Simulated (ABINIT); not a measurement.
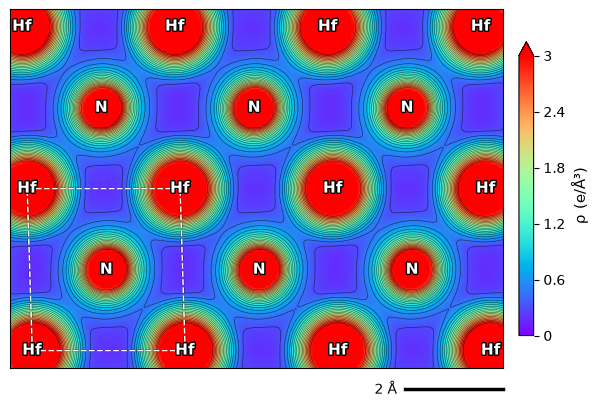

The picture shows: HfN. Valence charge density (pseudo) on the (101) plane of the standardised cell.

Space group P1; computed pressure about 5 GPa in this cell.

Computed with Kohn-Sham DFT of a periodic cell, PBE, JTH PAW PBE v2.0 in ABINIT.

Core electrons are frozen (PAW), and the valence fields are smoothed inside the atomic spheres.

> What do the fields say about this system?

- Atoms in the plane: Hf and N.
- Hf–N (2.23 Å): the density is about 0.56 e/Å³ at the midpoint.
- Hf–Hf (3.11 Å): the density is about 0.19 e/Å³ at the midpoint.
- Hf–N (2.31 Å): ρ is about 0.46 e/Å³ halfway.
- Between the atoms the lowest density in this plane is 0.18 e/Å³.

Timing: the PBE single point behind this (2 atoms in its input) needed 4.1 min of wall time on one thread of Arm Neoverse V2. Launch command: `abinit run.abi > log 2>&1`. The host was shared, so the time is rough.
